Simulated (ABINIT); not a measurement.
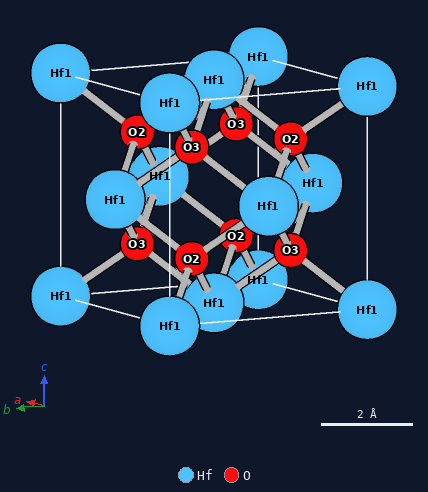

**Figure 1.** The input geometry (ball-and-stick view of the cell 4 times as large as that of the calculation, set on its symmetry axes, seen at an oblique angle; atoms are numbered from 1 in the order of the input). An atom can appear more than once, as a periodic image. Near neighbours in the periodic cell (some may lie outside the picture): Hf has 8 O at 2.15 Å; O has 4 Hf at 2.15 Å.

## HfO₂: phonons q calculation (part 1 of 2)

The run: phonons q calculation of HfO₂ (3 atoms in the cell). Method and program: Kohn-Sham DFT of a periodic cell, LDA, PseudoDojo NC SR LDA v0.4.1 standard, no spin polarisation (ABINIT 10.8.3).

The structure derives from an entry of the Crystallography Open Database.

### The input
```
ndtset 2

pp_dirpath "./"
pseudos "Hf.upf, O.upf"

acell 3.5086872393 3.5086872393 3.5086872393 Angstrom
rprim
     0.0000000000     0.7071067812     0.7071067812
     0.7071067812     0.0000000000     0.7071067812
     0.7071067812     0.7071067812     0.0000000000
ntypat 2
znucl 72 8
natom 3
typat 1 2 2
chkprim 0
chksymtnons 0
tolsym 1.0e-6
xred
            0.0            0.0            0.0
            3/4            3/4            3/4
            1/4            1/4            1/4

ecut 42.0
ecutsm 0.5

ngkpt 4 4 4
nshiftk 4
shiftk
     0.5000000000     0.5000000000     0.5000000000
     0.5000000000     0.0000000000     0.0000000000
     0.0000000000     0.5000000000     0.0000000000
     0.0000000000     0.0000000000     0.5000000000

ixc 7

nband 12
occopt 1

nstep 80
diemac 6.0

prteig 0
prtebands 0
prtwf 0
prtden 0
prtpot 0

kptopt1 1
tolvrs1 1.0e-15
prtwf1 1

rfphon2 1
rfatpol2 1 3
rfdir2 1 1 1
getwfk2 1
kptopt2 3
nqpt2 1
qpt2 1/2 1/4 3/4
tolvrs2 1.0e-10
```

Launched with:
```bash
mpirun --bind-to none -np 4 abinit run.abi > log 2>&1
```

### Log
```
.Version 10.8.3 of ABINIT
 DATASET    1 : space group Fm -3 m (#225); Bravais cF (face-center cubic)
================================================================================
 Values of the parameters that define the memory need for DATASET  1.
     intxc =       0    ionmov =       0      iscf =       7    lmnmax =       8
     lnmax =       8     mgfft =      40  mpssoang =       4    mqgrid =    3001
     natom =       3  nloc_mem =       1    nspden =       1   nspinor =       1
    nsppol =       1      nsym =      48    n1xccc =    2501    ntypat =       2
    occopt =       1   xclevel =       1
       mpw =        2698          nfft =       64000          nkpt =          10
================================================================================
================================================================================

 DATASET    2 : space group Fm -3 m (#225); Bravais cF (face-center cubic)
================================================================================
 Values of the parameters that define the memory need for DATASET  2 (RF).
     intxc =       0      iscf =       7    lmnmax =       8     lnmax =       8
     mgfft =      40  mpssoang =       4    mqgrid =    3001     natom =       3
  nloc_mem =       1    nspden =       1   nspinor =       1    nsppol =       1
      nsym =      48    n1xccc =    2501    ntypat =       2    occopt =       1
   xclevel =       1
      nfft =       64000          nkpt =         256
================================================================================
================================================================================

--------------------------------------------------------------------------------
------------- Echo of variables that govern the present computation ------------
--------------------------------------------------------------------------------
 -outvars: echo values of preprocessed input variables --------
            acell      6.6304579437E+00  6.6304579437E+00  6.6304579437E+00 Bohr
              amu      1.78490000E+02  1.59994000E+01
          chkprim           0
      chksymtnons           0
           diemac      6.00000000E+00
             ecut      4.20000000E+01 Hartree
           ecutsm      5.00000000E-01 Hartree
           getwfk1          0
           getwfk2          1
              ixc           7
           jdtset        1    2
                       outvar_i_n : Printing only first  50 k-points.
           kptopt1          1
           kptopt2          3
         kptrlatt        4   -4    4     -4    4    4     -4   -4    4
          kptrlen      3.75075342E+01
            natom           3
            nband1         12
            nband2         12
           ndtset           2
            ngfft          40      40      40
             nkpt1         10
             nkpt2        256
             nqpt1          0
             nqpt2          1
            nstep          80
             nsym          48
           ntypat           2
        optdriver1          0
        optdriver2          1
           prtden           0
        prtebands           0
           prteig           0
            prtwf1          1
            prtwf2          0
              qpt1     0.00000000E+00  0.00000000E+00  0.00000000E+00
              qpt2     5.00000000E-01  2.50000000E-01  7.50000000E-01
           rfphon1          0
           rfphon2          1
            rprim      0.0000000000E+00  7.0710678120E-01  7.0710678120E-01
                       7.0710678120E-01  0.0000000000E+00  7.0710678120E-01
                       7.0710678120E-01  7.0710678120E-01  0.0000000000E+00
           shiftk      5.00000000E-01  5.00000000E-01  5.00000000E-01
          spgroup         225
           tolsym      1.00000000E-06
           tolvrs1     1.00000000E-15
           tolvrs2     1.00000000E-10
            typat      1  2  2
                       outvars : Printing only first  50 k-points.
           xangst      0.0000000000E+00  0.0000000000E+00  0.0000000000E+00
                       3.7215248100E+00  3.7215248100E+00  3.7215248100E+00
                       1.2405082700E+00  1.2405082700E+00  1.2405082700E+00
            xcart      0.0000000000E+00  0.0000000000E+00  0.0000000000E+00
                       7.0326626617E+00  7.0326626617E+00  7.0326626617E+00
                       2.3442208872E+00  2.3442208872E+00  2.3442208872E+00
             xred      0.0000000000E+00  0.0000000000E+00  0.0000000000E+00
                       7.5000000000E-01  7.5000000000E-01  7.5000000000E-01
                       2.5000000000E-01  2.5000000000E-01  2.5000000000E-01
            znucl       72.00000    8.00000

================================================================================

 chkinp: Checking input parameters for consistency, jdtset=   1.

 chkinp: Checking input parameters for consistency, jdtset=   2.

================================================================================
== DATASET  1 ==================================================================

--- !DatasetInfo
iteration_state: {dtset: 1, }
dimensions: {natom: 3, nkpt: 10, mband: 12, nsppol: 1, nspinor: 1, nspden: 1, mpw: 2698, }
cutoff_energies: {ecut:  42.0, pawecutdg:  -1.0, }
electrons: {nelect:   2.40000000E+01, charge:   0.00000000E+00, occopt:   1.00000000E+00, tsmear:   1.00000000E-02, }
meta: {optdriver: 0, ionmov: 0, optcell: 0, iscf: 7, paral_kgb: 0, }
...

 Exchange-correlation functional for the present dataset will be:
  LDA: Perdew-Wang 92 LSD fit to Ceperley-Alder data - ixc=7
  J.P.Perdew and Y.Wang, PRB 45, 13244 (1992)

 Real(R)+Recip(G) space primitive vectors, cartesian coordinates (Bohr,Bohr^-1):
 R(1)=  0.0000000  4.6884418  4.6884418  G(1)= -0.1066452  0.1066452  0.1066452
 R(2)=  4.6884418  0.0000000  4.6884418  G(2)=  0.1066452 -0.1066452  0.1066452
 R(3)=  4.6884418  4.6884418  0.0000000  G(3)=  0.1066452  0.1066452 -0.1066452
 Unit cell volume ucvol=  2.0611784E+02 bohr^3
 Angles (23,13,12)=  6.00000000E+01  6.00000000E+01  6.00000000E+01 degrees

 getcut: wavevector=  0.0000  0.0000  0.0000  ngfft=  40  40  40
         ecut(hartree)=     42.000   => boxcut(ratio)=   2.06789

--- Pseudopotential description ------------------------------------------------
- pspini: atom type   1  psp file is ./Hf.upf
  72.00000  12.00000  180309                  znucl, zion, pspdat
12 -1012 3 -1 1618                            pspcod,pspxc,lmax,lloc,mmax
     nproj     2     2     2     2

- pspini: atom type   2  psp file is ./O.upf
   8.00000   6.00000  201201                  znucl, zion, pspdat
12 -1012 2 -1 926                             pspcod,pspxc,lmax,lloc,mmax
     nproj     2     2     1     0

   8.27749700E+02                                ecore*ucvol(ha*bohr**3)
--------------------------------------------------------------------------------

================================================================================

--- !BeginCycle
iteration_state: {dtset: 1, }
solver: {iscf: 7, nstep: 80, nline: 4, wfoptalg: 0, }
tolerances: {tolvrs: 1.00E-15, }
...

     iter   Etot(hartree)      deltaE(h)  residm     vres2
 ETOT  1  -89.405276480386    -8.941E+01 2.450E-01 7.990E+02
 ETOT  2  -89.484929515890    -7.965E-02 1.201E-02 8.962E+02
 ETOT  3  -89.698411088999    -2.135E-01 3.400E-03 6.102E+01
 ETOT  4  -89.710178123852    -1.177E-02 2.026E-04 2.867E-01
 ETOT  5  -89.710260024380    -8.190E-05 6.117E-06 3.311E-02
 ETOT  6  -89.710266771009    -6.747E-06 3.480E-07 9.640E-04
 ETOT  7  -89.710266965891    -1.949E-07 3.022E-08 3.288E-05
 ETOT  8  -89.710266975609    -9.717E-09 2.245E-09 6.453E-07
 ETOT  9  -89.710266975921    -3.122E-10 1.869E-10 2.227E-08
 ETOT 10  -89.710266975934    -1.322E-11 1.444E-11 2.107E-11
 ETOT 11  -89.710266975936    -1.691E-12 1.198E-12 5.654E-14
 ETOT 12  -89.710266975936    -4.263E-13 9.658E-14 7.856E-13
 ETOT 13  -89.710266975939    -2.757E-12 7.979E-15 1.915E-14
 ETOT 14  -89.710266975935     3.467E-12 6.515E-16 4.808E-16

 At SCF step   14       vres2   =  4.81E-16 < tolvrs=  1.00E-15 =>converged.

 Cartesian components of stress tensor (hartree/bohr^3)
  sigma(1 1)=  1.60172408E-07  sigma(3 2)=  0.00000000E+00
  sigma(2 2)=  1.60172408E-07  sigma(3 1)=  0.00000000E+00
  sigma(3 3)=  1.60172408E-07  sigma(2 1)=  0.00000000E+00

--- !ResultsGS
iteration_state: {dtset: 1, }
comment   : Summary of ground state results
lattice_vectors:
- [  0.0000000,   4.6884418,   4.6884418, ]
- [  4.6884418,   0.0000000,   4.6884418, ]
- [  4.6884418,   4.6884418,   0.0000000, ]
lattice_lengths: [   6.63046,    6.63046,    6.63046, ]
lattice_angles: [ 60.000,  60.000,  60.000, ] # degrees, (23, 13, 12)
lattice_volume:   2.0611784E+02
convergence: {deltae:  3.467E-12, res2:  4.808E-16, residm:  6.515E-16, diffor: null, }
etotal    :  -8.97102670E+01
entropy   :   0.00000000E+00
fermie    :   2.98392663E-01
cartesian_stress_tensor: # hartree/bohr^3
- [  1.60172408E-07,   0.00000000E+00,   0.00000000E+00, ]
- [  0.00000000E+00,   1.60172408E-07,   0.00000000E+00, ]
- [  0.00000000E+00,   0.00000000E+00,   1.60172408E-07, ]
pressure_GPa:  -4.7124E-03
xred      :
- [  0.0000E+00,   0.0000E+00,   0.0000E+00, Hf]
- [  7.5000E-01,   7.5000E-01,   7.5000E-01,  O]
- [  2.5000E-01,   2.5000E-01,   2.5000E-01,  O]
cartesian_forces: # hartree/bohr
- [ -0.00000000E+00,  -0.00000000E+00,  -0.00000000E+00, ]
- [ -0.00000000E+00,  -0.00000000E+00,  -0.00000000E+00, ]
- [ -0.00000000E+00,  -0.00000000E+00,  -0.00000000E+00, ]
force_length_stats: {min:   0.00000000E+00, max:   0.00000000E+00, mean:   0.00000000E+00, }
...

 Integrated electronic density in atomic spheres:
 ------------------------------------------------
 Atom  Sphere_radius  Integrated_density
    1        2.00000          8.33919079
    2        2.00000          6.39757664
    3        2.00000          6.39757664
================================================================================

 ----iterations are completed or convergence reached----

 Mean square residual over all n,k,spin=   54.650E-19; max=  65.148E-17
 reduced coordinates (array xred) for    3 atoms
       0.000000000000      0.000000000000      0.000000000000
       0.750000000000      0.750000000000      0.750000000000
       0.250000000000      0.250000000000      0.250000000000
 rms dE/dt=  0.0000E+00; max dE/dt=  0.0000E+00; dE/dt below (all hartree)
    1       0.000000000000      0.000000000000      0.000000000000
    2       0.000000000000      0.000000000000      0.000000000000
    3       0.000000000000      0.000000000000      0.000000000000

 cartesian coordinates (angstrom) at end:
    1      0.00000000000000     0.00000000000000     0.00000000000000
    2      3.72152481002840     3.72152481002841     3.72152481002841
    3      1.24050827000947     1.24050827000947     1.24050827000947

 cartesian forces (hartree/bohr) at end:
    1     -0.00000000000000    -0.00000000000000    -0.00000000000000
    2     -0.00000000000000    -0.00000000000000    -0.00000000000000
    3     -0.00000000000000    -0.00000000000000    -0.00000000000000
 frms,max,avg= 0.0000000E+00 0.0000000E+00   0.000E+00  0.000E+00  0.000E+00 h/b

 cartesian forces (eV/Angstrom) at end:
    1     -0.00000000000000    -0.00000000000000    -0.00000000000000
    2     -0.00000000000000    -0.00000000000000    -0.00000000000000
    3     -0.00000000000000    -0.00000000000000    -0.00000000000000
 frms,max,avg= 0.0000000E+00 0.0000000E+00   0.000E+00  0.000E+00  0.000E+00 e/A
 length scales=  6.630457943744  6.630457943744  6.630457943744 bohr
              =  3.508687239300  3.508687239300  3.508687239300 angstroms
 Fermi (or HOMO) energy (hartree) =   0.29839   Average Vxc (hartree)=  -0.48091
 Eigenvalues (hartree) for nkpt=  10  k points:
 kpt#   1, nband= 12, wtk=  0.09375, kpt= -0.1250 -0.2500  0.0000 (reduced coord)
  -1.91832   -0.77231   -0.76461   -0.76456   -0.34922   -0.27363    0.11745    0.11815
   0.16129    0.19921    0.27677    0.28047
 prteigrs : prtvol=0 or 1, do not print more k-points.

--- !EnergyTerms
iteration_state     : {dtset: 1, }
comment             : Components of total free energy in Hartree
kinetic             :  3.69526872278914E+01
hartree             :  1.32214386105984E+01
xc                  : -2.25457667923887E+01
Ewald energy        : -6.93059974723138E+01
psp_core            :  4.01590523157425E+00
local_psp           : -4.91391688332533E+01
non_local_psp       : -2.90936494804351E+00
total_energy        : -8.97102669759353E+01
total_energy_eV     : -2.44114072491225E+03
band_energy         : -7.32134377633688E+00
...

 Cartesian components of stress tensor (hartree/bohr^3)
  sigma(1 1)=  1.60172408E-07  sigma(3 2)=  0.00000000E+00
  sigma(2 2)=  1.60172408E-07  sigma(3 1)=  0.00000000E+00
  sigma(3 3)=  1.60172408E-07  sigma(2 1)=  0.00000000E+00

-Cartesian components of stress tensor (GPa)         [Pressure= -4.7124E-03 GPa]
- sigma(1 1)=  4.71243495E-03  sigma(3 2)=  0.00000000E+00
- sigma(2 2)=  4.71243495E-03  sigma(3 1)=  0.00000000E+00
- sigma(3 3)=  4.71243495E-03  sigma(2 1)=  0.00000000E+00
```
